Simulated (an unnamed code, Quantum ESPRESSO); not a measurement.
**The valence band of LaB6 as photoemission sees it**

What would valence photoemission of LaB6 look like, and what sets its shape?

Calculated with the unnamed code and Quantum ESPRESSO 7.5; DFT, PBEsol, plane-wave PAW, default files, scalar-relativistic, in the first sound run; inputs show where later runs differ.

## Step 1: Set-up

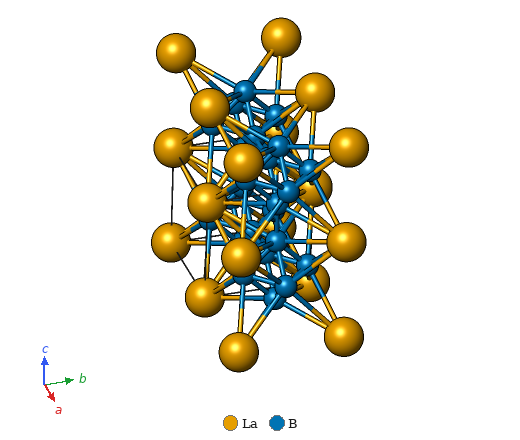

The starting structure, seen slightly off an axis (lanthanum orange, boron blue). 2×1×2 cells are drawn. Some periodic images of atoms are drawn too.

## Step 2: Self-consistent run, DOS and bands

First the ground state, then the DOS by atom and shell, which the cross sections turn into spectra. The DOS is taken on a denser mesh than the density.

Input file input.yaml:

```yaml
crystal:
  lattice:
    - [4.157, 0.0, 0.0]
    - [0.0, 4.157, 0.0]
    - [0.0, 0.0, 4.157]
  atoms:
    - { symbol: La, position: [0.0, 0.0, 0.0] }
    - { symbol: B, position: [0.5, 0.5, 0.8025] }
    - { symbol: B, position: [0.5, 0.5, 0.1975] }
    - { symbol: B, position: [0.5, 0.8025, 0.5] }
    - { symbol: B, position: [0.8025, 0.5, 0.5] }
    - { symbol: B, position: [0.5, 0.1975, 0.5] }
    - { symbol: B, position: [0.1975, 0.5, 0.5] }
kpoints:
  mp_grid: { grid: [8, 8, 8] }
  band_path:
    path:
      - [[0.0, 0.0, 0.0], [0.0, 0.5, 0.0], [0.5, 0.5, 0.0], [0.0, 0.0, 0.0], [0.5, 0.5, 0.5], [0.0, 0.5, 0.0]]
      - [[0.5, 0.5, 0.5], [0.5, 0.5, 0.0]]
    npoints: 15
scf:
  occupations: { method: fermi_dirac, width: 0.05 }
  n_extra_bands: 18
hamiltonian:
  xc: pbesol
  pseudopotentials: { kind: paw }
output:
  forces: true
  stress: true
  dos:
    projected: true
    de: 0.05
    e_range: [-28, 12]
    nscf_kmesh: { grid: [14, 14, 14] }
  fatbands: true
  write_density: true
  write_potential: true
  elf: true
  volumetric_format: npy
```

The run is started by

```
$ dft run input.yaml --threads 2 --pin off --max-ram 6144MiB --backend cpu --events-out ev --progress --plain --runs-dir out
```

Numbers of over 12 decimals in the logs are rounded to 6 here.

Output:

```text
La: projections on atomic orbitals take those of the free atom [Kr 4d10] 4f0 5s2 5p6 5d1 6s2, of charge +0.00 (hamiltonian.pseudopotentials.projection_atoms); the dataset's partial waves leave at most 1.9e-5 of an orbital's norm unspanned inside its sphere
scf.n_extra_bands = 18 over 15 filled bands (N_el = 29.0): the run solves 33 bands
Engine: dft, aarch64-unknown-linux-gnu
Pseudopotentials: kind: paw
Pseudopotential: La, paw, valence charge 11, recommended cutoff 420 eV (normal), La.paw
Pseudopotential: B, paw, valence charge 3, recommended cutoff 420 eV (normal), B.paw
Functional definition: PBEsol
  exchange = pbesol_x
  correlation = pbesol_c
Crystal: 7 atoms, lattice volume = 71.836 Å³
Basis set: ecut = 420 eV, 1365 PW (Γ), exchange–correlation on 60×60×60 points (8 copies of the dense FFT grid, shifted against one another)
Bands: 33, of which v1, the nominal top of the filled ones, is band 15 counted from 1 (14 counted from 0)
Symmetry: 48 space group operations
Space group: Pm-3m (ITA 221), of the structure as read, at distance tolerance 4.2e-5 Å
k-points: 35 of 512
Non-local potential: La, projectors of the file, l = 0: 3, l = 1: 2, l = 2: 2, l = 3: 3
Non-local potential: B, projectors of the file, l = 0: 2, l = 1: 2, l = 2: 1
PAW form: soft (Blöchl's): semilocal exchange-correlation on the pseudo side does not see the compensation charge
PAW frozen core: La, regenerated for the run's functional, and the local potential with it (the file was generated under x = pbe(κ = 0.804, μ = 0.219515), c = pbe(β = 0.066725))
PAW frozen core: B, regenerated for the run's functional, and the local potential with it (the file was generated under x = pbe(κ = 0.804, μ = 0.219515), c = pbe(β = 0.066725))
PAW one-centre angular grid: La, 590 points (default); XC on 64 Gauss nodes
PAW one-centre angular grid: B, 110 points (default); XC on 64 Gauss nodes
Initial density: superposition of atomic densities (neutral atoms: chi_scale 0, normalization atom), corrected by the library's trained network
Initial wavefunctions: pseudopotential atomic-orbital guess
Functional: x = pbesol(κ = 0.804, μ = 0.123457), c = pbesol(β = 0.046)
SCF iter   1: F=—  HF=-7081.217594 eV  |F-HF|=—  |Δ(HF+E_count)|=         —  Δρ=4.57e-3  dr2=2.32e-2  ethr=1.77e-3  ⟨swp⟩=5.3  Hψ=4998  notcnv=0  defer=76
preconditioner: auto → Kerker (q_TF=auto, 2.345 Å⁻¹)  [metal: Δε(μ)=0.044 eV  Ē_g=12.727 eV  σ=0.050 eV  W_gap=0.21  n_scr=18 (ndim 8)  ℏωp=22.8 eV  f_vac=0.000  D(μ)=0.78/eV (n_scr^D=0)]
SCF iter   2: F=—  HF=-7081.211725 eV  |F-HF|=—  |Δ(HF+E_count)|=   5.87e-3  Δρ=2.63e-3  dr2=8.38e-3  ethr=8.01e-5  ⟨swp⟩=2.1  Hψ=1763  notcnv=0  defer=236
SCF iter   3: F=—  HF=-7081.208992 eV  |F-HF|=—  |Δ(HF+E_count)|=   2.73e-3  Δρ=4.25e-4  dr2=1.62e-4  ethr=2.89e-5  ⟨swp⟩=2.0  Hψ=1610  notcnv=0  defer=236
SCF iter   4: F=—  HF=-7081.208988 eV  |F-HF|=—  |Δ(HF+E_count)|=   3.29e-6  Δρ=9.09e-5  dr2=4.98e-6  ethr=5.57e-7  ⟨swp⟩=2.4  Hψ=1125  notcnv=0  defer=236
SCF iter   5: F=—  HF=-7081.209025 eV  |F-HF|=—  |Δ(HF+E_count)|=   3.66e-5  Δρ=2.54e-5  dr2=4.50e-7  ethr=1.72e-8  ⟨swp⟩=1.8  Hψ=1069  notcnv=0  defer=238
SCF iter   6: F=-7081.209025 eV  HF=-7081.209025 eV  |F-HF|=1.47e-9  |Δ(HF+E_count)|=   1.30e-7  Δρ=5.00e-6  dr2=1.23e-8  ethr=3.45e-10  ⟨swp⟩=12.3  Hψ=7424  notcnv=0
SCF 1 converged in 6 iterations: F = -7081.209025 eV  dr2 = 1.23e-8
  greatest PAW one-centre occupation: 0.971 electrons in one spin orbital (limit 2), on the La atom at site 0 (counted from 0), in its partial waves of l = 0
NSCF: frozen V_eff on 92 k-points
NSCF: frozen V_eff on 120 k-points
SCF converged after 6 iterations
Free energy (F): -7081.209025 eV
Harris-Foulkes:  -7081.209025 eV  (|F-HF|=1.47e-9)
Internal energy: -7081.202346 eV  (E = F + TS)
E sigma→0 (E₀):  -7081.205686 eV
Entropy (-TS):   -0.006679 eV (-0.954 meV/atom)
Fermi energy:    11.888171 eV
--- Per-component energies (eV) ---
  E_band       = 46.185049
  E_kinetic    = 490.429029
  E_local      = -383.964933  (includes V_loc(G=0)·N_el)
  E_nonlocal   = 167.584224
  E_hartree    = 117.143366
  E_xc         = -332.711885
  E_vxc        = -379.020932  (∫ρ·V_xc dr)
  E_paw        = -5783.201025  (= ΣΔE_a)
  E_vpaw       = -83.128385  (= ΣTr[D̂ρ^β])
  E_aug_tail   = -0.000018  (compensation charges beyond the density's cutoff)
  E_ewald      = -1356.738879
  E_core_change = 0.257775  (= ΣΔE_core)
  E_smearing   = -0.006679  (= −TS)
  E_closure    = 0.000000  (closes the sum)
  Σ components = -7081.209025   (vs F -7081.209025, Δ=0.00e0)
--- Forces (eV/Å), atoms counted from 1 ---
  atom   1  La    -0.00000000    -0.00000000    -0.00000000
  atom   2  B      0.00000000     0.00000000    -0.63320893
  atom   3  B      0.00000000     0.00000000     0.63320893
  atom   4  B      0.00000000    -0.63320893     0.00000000
  atom   5  B     -0.63320893    -0.00000000     0.00000000
  atom   6  B     -0.00000000     0.63320893     0.00000000
  atom   7  B      0.63320893     0.00000000     0.00000000
  max |Σ_I F_I| component: 1.11e-16 eV/Å
--- Stress (GPa, compression-positive) ---
       -3.836172       0.000000       0.000000
        0.000000      -3.836172       0.000000
        0.000000       0.000000      -3.836172
  P = ⅓ Tr σ = -3.8362 GPa (-38.362 kbar)
--- Band table (eV; the first three rows and the last of 35) ---
  k-point 0: bands = [... 11 lower, 10.2392, 10.2392, 10.2392, 12.1440, 12.1440, 12.1440, 13.4592, 13.4592, ... 14 higher]
  k-point 1: bands = [... 11 lower, 9.7921, 9.7921, 10.2906, 11.4577, 12.6406, 12.6406, 13.5033, 13.7951, ... 14 higher]
  k-point 2: bands = [... 11 lower, 9.1498, 9.1498, 10.4228, 10.4709, 13.2588, 13.2588, 13.5335, 13.8893, ... 14 higher]
  k-point 34: bands = [... 11 lower, 9.6463, 9.6463, 9.6463, 13.4735, 13.7163, 13.7163, 13.7163, 13.7418, ... 14 higher]
```

It took 9.7 s on 2 threads of Arm Neoverse V2, shared host; peak memory 0.43 GiB.

This step gave:

- free energy: -7081.2090 eV
- energy at zero smearing: -7081.2057 eV
- smearing term TS: 0.006679 eV
- Fermi energy: 11.89 eV
- symmetry operations: 48
- pressure: -3.836 GPa
- zero of energy: Fermi level
- share of occupied states in no projected shell: 0.0029 of the occupied states in the window
- DOS at the Fermi level: 0.863 states/eV/cell

The electronic bands at the labelled points (eV, zero at the Fermi level; # counts the bands kept):

```
    point     #6     #7     #8     #9    #10   #11   #12   #13
        Γ  -6.96  -1.73  -1.73  -1.73   0.18  0.18  0.18  1.50
        X  -3.37  -3.37  -3.16  -2.51  -1.33  1.47  1.58  1.58
        M  -4.38  -4.38  -2.84  -2.84   1.02  1.02  1.95  1.98
        Γ  -6.96  -1.73  -1.73  -1.73   0.18  0.18  0.18  1.50
        R  -4.64  -2.32  -2.32  -2.32   1.51  1.75  1.75  1.75
        X  -3.37  -3.37  -3.16  -2.51  -1.33  1.47  1.58  1.58
jump to R  -4.64  -2.32  -2.32  -2.32   1.51  1.75  1.75  1.75
        M  -4.38  -4.38  -2.84  -2.84   1.02  1.02  1.95  1.98
```

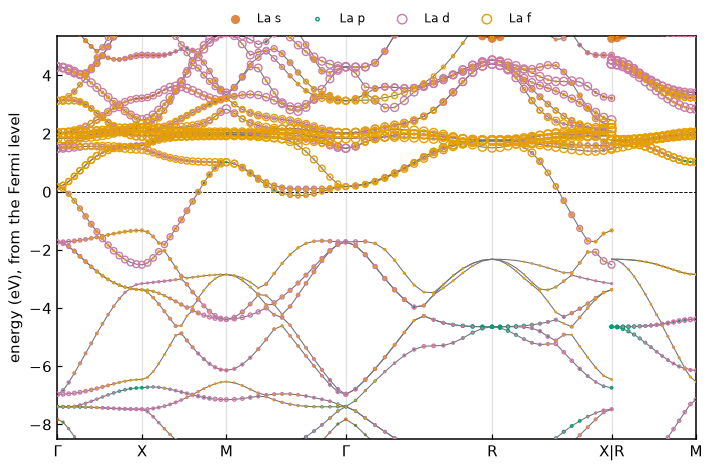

Electronic bands along the path; dots are coloured as in the legend, and their area grows with the weight.

The DOS has structure finer than the step of the table below, so its rows give means over 2 eV, whole bins alone (the curve runs from -18.9 to 6.47 eV). Peaks (eV: height): total -16.6: 12.3, -14.6: 8.27, -9.6: 4.64, 2.0: 35.2; B 2p -14.6: 4.15, -4.3: 3.34, -4.0: 3.72, -3.3: 3.43; B 2s -17.1: 0.562, -14.6: 2.92, -9.6: 1.74, 4.2: 0.448; La 5d -4.0: 0.453, 2.0: 0.888, 3.4: 3.22, 5.4: 1.64; La 4f 2.0: 33.3.

DOS against E, zero at the Fermi level; means over each step; 7 of 9 lines; values in states/eV/cell:

```
E (eV)  total   B 2p    B 2s    La 5d    La 4f    La 6p    La 6s
   -16   1.99  0.130  0.0319  0.00681   2.7e-4        0  0.00795
   -14  0.974  0.477   0.347   0.0230   9.1e-4        0   0.0113
   -12      0      0       0        0        0        0        0
   -10   1.48  0.708   0.548   0.0841  0.00393   0.0757   0.0276
    -8   1.54  0.908   0.459   0.0896  0.00675   0.0603  0.00796
    -6   1.60   1.16   0.245    0.130   0.0114   0.0228   0.0159
    -4   3.23   2.69   0.153    0.264   0.0430   0.0623  0.00673
    -2   1.31   1.11  0.0275    0.123   0.0428  0.00416  0.00264
     0   1.07  0.440  0.0157    0.280    0.313  0.00227  0.00346
     2   7.91  0.664   0.123    0.813     6.24  0.00300  0.00874
     4   3.62  0.968   0.291     1.94    0.261  0.00495   0.0729
```

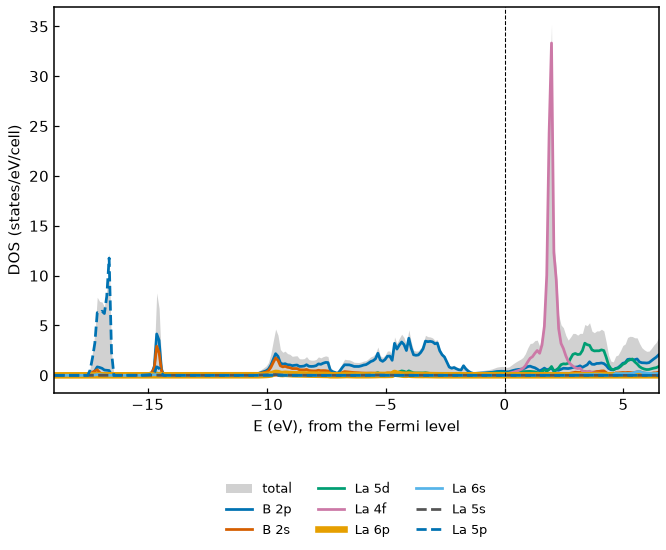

DOS against E.

Simulated valence spectra by photon energy, shown to 13 eV, since a deeper line would dwarf them at some energies; the 100 % can be that line's tail at the edge; this run's widths, added to any smearing of the DOS itself: Gaussian 0.35 eV, Lorentzian 0.1 eV plus 0.05 an eV of depth. The intensity by binding energy, zero at the Fermi level; values in % of the maximum within 13 eV:

```
binding energy (eV)  21.2 eV  60 eV  1253.6 eV  1486.7 eV  8047.8 eV
                 -1     1.13   1.48       2.99       3.04       2.83
                  0     14.5   25.2       52.2       48.0       13.8
                  1     18.6   21.3       49.9       47.9       16.8
                  2     31.5   33.0       37.8       35.9       13.6
                  3     96.5   96.7       61.3       57.6       21.5
                  4     96.5   92.2       86.4       84.7       40.6
                  5     65.6   67.5       64.2       64.0       52.5
                  6     42.9   50.1       50.0       49.6       35.8
                  7     29.8   39.0       36.8       36.3       23.7
                  8     41.3   60.2       54.6       53.5       34.6
                  9     47.3   77.2       78.6       77.6       61.9
                 10     32.5   54.8       70.0       71.2       83.4
                 11     5.14   9.68       21.4       22.9       31.3
                 12        -   5.51       21.7       23.8       34.8
```

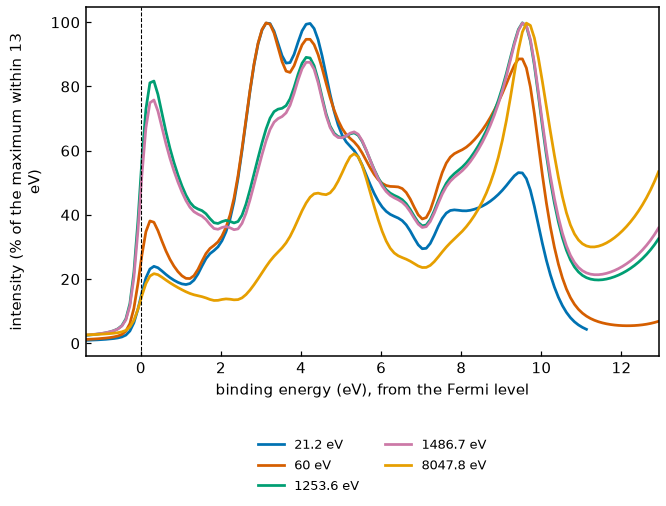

Intensity, plotted against binding energy.

Maxima picked by a test of local sharpness, so broad peaks and shoulders can be missing; peaks within 0.45 eV of a curve's cut are left out. Valence peaks, by row:

```
photon energy (eV)  binding energy (eV)  height (% of the maximum within 13 eV)  main shell  its share (%)
              21.2                 9.45                                   53.31        B 2p          60.87
              21.2                  4.2                                    99.8        B 2p          81.03
              21.2                 3.15                                     100        B 2p          87.64
              21.2                 0.35                                   23.98       La 5d          49.51
                60                 16.9                                   85.05       La 5p          80.87
                60                 14.6                                   59.03        B 2s          56.52
                60                  9.5                                    88.9        B 2s          62.78
                60                 4.15                                   94.91        B 2p           72.3
                60                 3.15                                     100        B 2p          74.51
                60                 0.25                                   38.42       La 4f          58.02
              1254                16.85                                    1343       La 5p          99.15
              1254                 14.7                                   178.9       La 5p          80.09
              1254                 9.55                                     100        B 2s          44.55
              1254                  5.3                                   65.58       La 5d          49.91
              1254                 4.15                                   89.28       La 5d          67.47
              1254                 2.15                                   38.29       La 5d          58.62
              1254                  0.3                                   82.29       La 5d          55.16
              1487                16.85                                    1508       La 5p          99.26
              1487                14.75                                   195.2       La 5p          83.18
              1487                 9.55                                     100        B 2s          41.24
              1487                  5.3                                   65.88       La 5d          50.26
              1487                  4.2                                    87.8       La 5d          69.18
              1487                  2.1                                    36.4       La 5d          63.14
              1487                  0.3                                   76.25       La 5d          60.23
              8048                16.85                                    2392       La 5p          99.65
              8048                 9.65                                     100       La 5s          53.35
              8048                 5.35                                   59.08       La 5s          56.39
              8048                  4.4                                   46.81       La 5d          43.24
              8048                 0.35                                   21.71       La 5d          78.08
```

The intensity, B K has structure finer than the step of the table below, so its rows give means over 1 eV, whole bins alone (the curve runs from -18.9 to 1.38 eV). Peaks (eV: height): -14.6: 20.7, -3.2: 100.0.

Shapes are the site's partial DOS without matrix elements, which overweights lines from ligand s bands. Table of intensity, B K by emission energy less the core level's binding energy, zero at the Fermi level; means over each step:

```
emission energy less the core level's binding energy (eV)  intensity, B K (% of the unpolarised maximum)
                                                      -18                                           3.58
                                                      -17                                           8.61
                                                      -16                                           6.62
                                                      -15                                           15.5
                                                      -14                                           12.4
                                                      -13                                           3.22
                                                      -12                                           2.41
                                                      -11                                           5.65
                                                      -10                                           24.7
                                                       -9                                           36.6
                                                       -8                                           34.5
                                                       -7                                           30.7
                                                       -6                                           42.1
                                                       -5                                           69.5
                                                       -4                                           94.0
                                                       -3                                           90.8
                                                       -2                                           37.2
                                                       -1                                           13.8
                                                        0                                           7.76
```

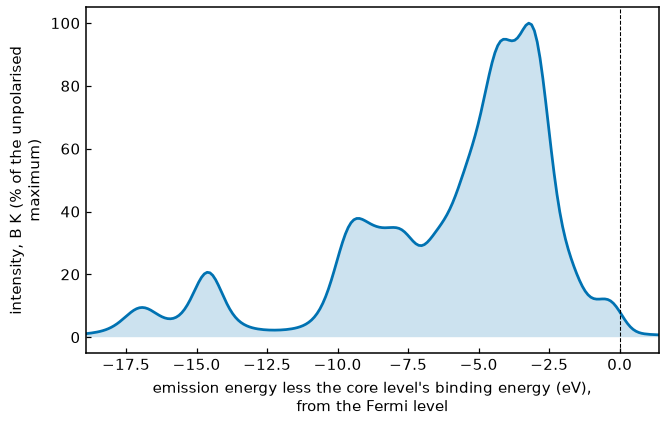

Intensity, B K, plotted against emission energy less the core level's binding energy.

Window up to 6.5 eV. Shell moments, by row:

```
element  shell  occupied states an atom  centre of occupied part (eV)  rms width of occupied part (eV)  centre up to the window's top (eV)  rms width up to the window's top (eV)
     La     5s                   0.1018                        -8.534                             2.92                              -8.534                                   2.92
     La     6s                   0.1801                        -10.13                            4.469                               1.302                                  7.086
     La     5p                    5.497                        -16.78                            0.499                              -16.78                                  0.499
     La     6p                   0.4512                        -7.226                            2.315                              -6.582                                  3.437
     La     5d                     1.69                        -4.954                            3.569                               2.105                                  3.918
     La     4f                   0.3254                         -2.77                             2.58                               1.875                                  1.005
      B     2s                   0.6321                        -9.583                            3.664                              -6.102                                  6.806
      B     2p                    2.483                         -6.08                            3.824                              -3.134                                  5.674
```

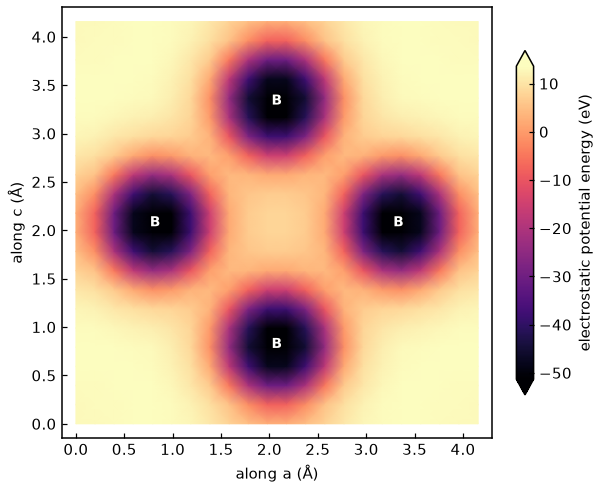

Electrostatic potential energy in the ac plane at fractional y = 0.500, with atoms of B within 0.2 Å of it. With pseudopotentials it is smooth inside the atoms' cores, unlike the true potential.

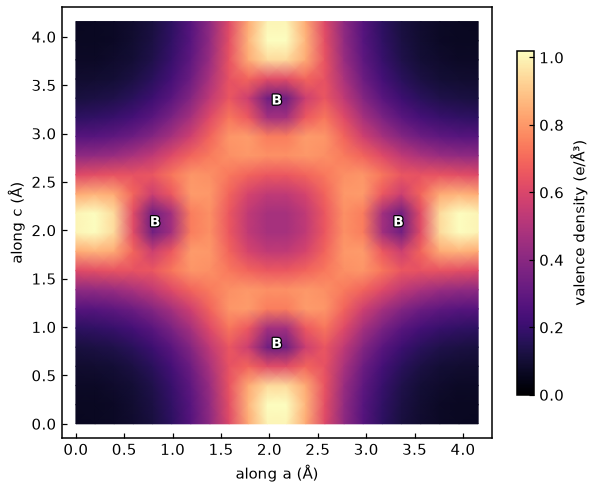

Valence density in the ac plane at fractional y = 0.500, with atoms of B within 0.2 Å of it. It is the smooth field of the valence electrons, not physical close to the nuclei.

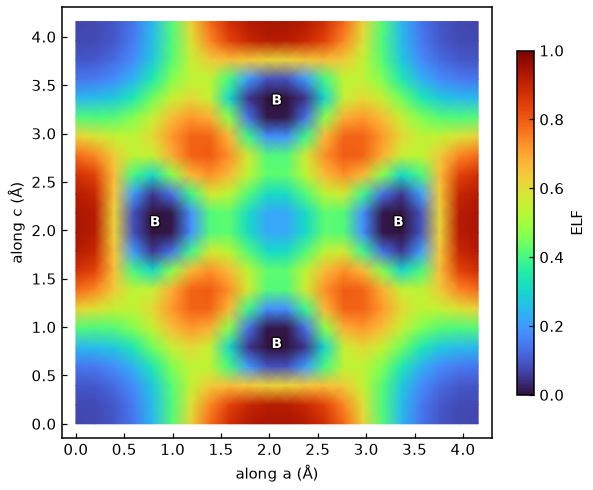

ELF in the ac plane at fractional y = 0.500, with atoms of B within 0.2 Å of it. It is the smooth field of the valence electrons, not physical close to the nuclei.

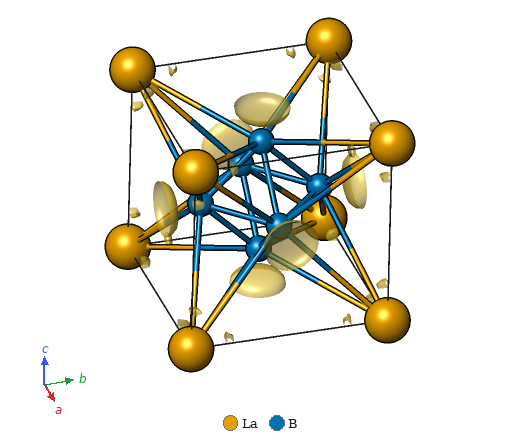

Surface of ELF = 0.85.

Recipe: projected DOS times atomic cross section and asymmetry factor (linear light, 30° from the polarisation), occupied states only, Fermi edge at 300 K, a Lorentzian width of 0.1 eV growing by 0.05 eV per eV of binding energy, and a resolution of 0.35 eV. Curves are cut 10 eV under the photon energy, above any shell that the free atom's threshold puts out of reach, or at the lower edge of the window: 11.2 eV at 21.2 eV, 18.9 eV at 60 eV, 18.9 eV at 1253.6 eV, 18.9 eV at 1486.7 eV and 18.9 eV at 8047.8 eV. Matrix elements of the solid and inelastic losses aren't modelled, nor non-dipole terms, which matter above 3 keV.

Share of each shell in the spectrum's area (%), by photon energy:

```
shell  21.2 eV  60 eV  1253.6 eV  1486.7 eV  8047.8 eV
La 5s      0.0    0.2        1.6        1.7        3.2
La 5p      0.0   14.9       78.1       80.6       91.9
La 5d     14.9    4.7       10.0        9.3        2.5
La 4f      0.3    6.8        2.9        2.1        0.1
 B 2s      9.3   29.8        6.5        5.5        1.5
 B 2p     75.2   43.6        0.3        0.2        0.0
```

The DOS rests on a finite mesh, so a small value at the Fermi level is uncertain. At the Fermi level the DOS is 0.86 states/eV a cell, and on the broadened curves B 2p holds 45 % of the total there.

[end of part 1 of 8]

[Logs are printed without paths, hosts, clocks, repeated set-up lines and the standing remarks that a program may print on its own settings, such as how far it seeks lower states.]

[Hosts, paths, dates, database ids (printed as entryN), source tags and the programs' standing remarks are cut or masked in the printed files.]

[Maps of the electrostatic potential energy from the unnamed code leave out the sawtooth potential of an applied field or a dipole correction, so their vacuum need not be flat; work functions include it.]

[Peak lists hold at most the 14 tallest peaks of each spectrum; further lines can be left out.]
